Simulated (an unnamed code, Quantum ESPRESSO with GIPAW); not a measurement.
# How the field shapes the ⁴³Ca line of CaAlF₅

CaAlF₅, monoclinic, space group C2/c (No. 15). Shieldings were computed by the GIPAW method with PBEsol in Quantum ESPRESSO, after the atoms had been relaxed in the given cell. The field gradients at the nuclei come from a PBEsol calculation by the unnamed code on the same atoms. Shifts (zero: Ca²⁺ in water) follow from the shieldings by a line fitted to 5 measured values of other solids, which scatter about it by 6.0 ppm. ⁴³Ca has spin 7/2. Drawn is its central transition under fast spinning, to second order in the quadrupolar coupling, with 0.70 ppm of broadening; dotted lines mark the isotropic shift.

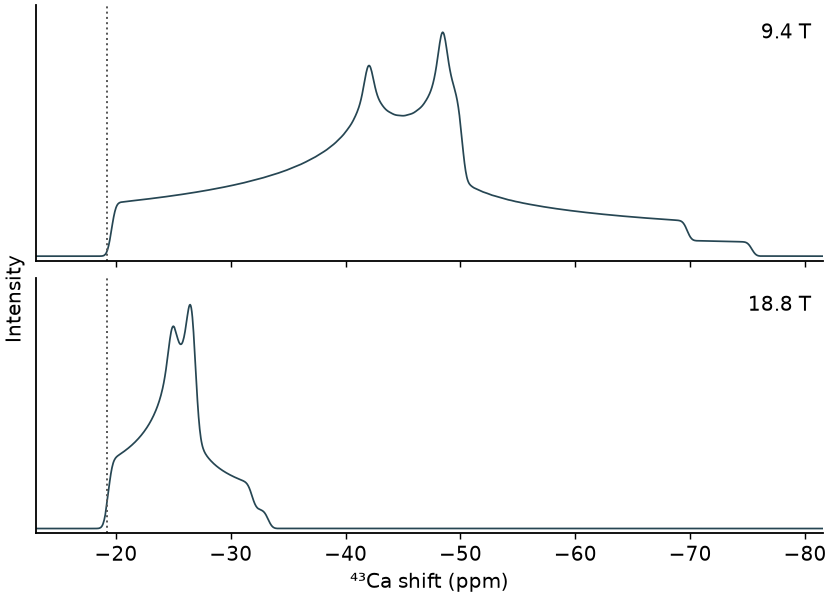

| site | neighbours | atoms in the computed cell | shift (ppm) | C_Q (MHz) | η |
| --- | --- | --- | --- | --- | --- |
| Ca | seven F at 2.19 to 2.51 Å | 2 | −19.2 | 2.41 | 0.77 |

One site gives one such line: its steps and horns come from crystallites in all orientations, not from several sites. The second-order effect pulls the line to the right of its isotropic position, the centre of gravity of Ca by 24.5 ppm at 9.4 T and by 6.1 ppm at 18.8 T. In ppm it falls with the square of the field, so the width shrinks by the same factor, 4.0.

Measured cost of this study's runs, whether or not they are used above (PBEsol, CaAlF5, 14 atoms), on shared hosts:

| program | run | k-mesh | cutoff | hardware | wall time |
| --- | --- | --- | --- | --- | --- |
| unnamed code | SCF and fields at the nuclei | 4×4×3 | 420 eV | 4 threads of Arm Neoverse V1 | 3.7 s |

Each time is that of one step. Some steps read the files of earlier runs, which need not all be listed here.

[This study's Quantum ESPRESSO runs used a patched development version (8.0dev).]
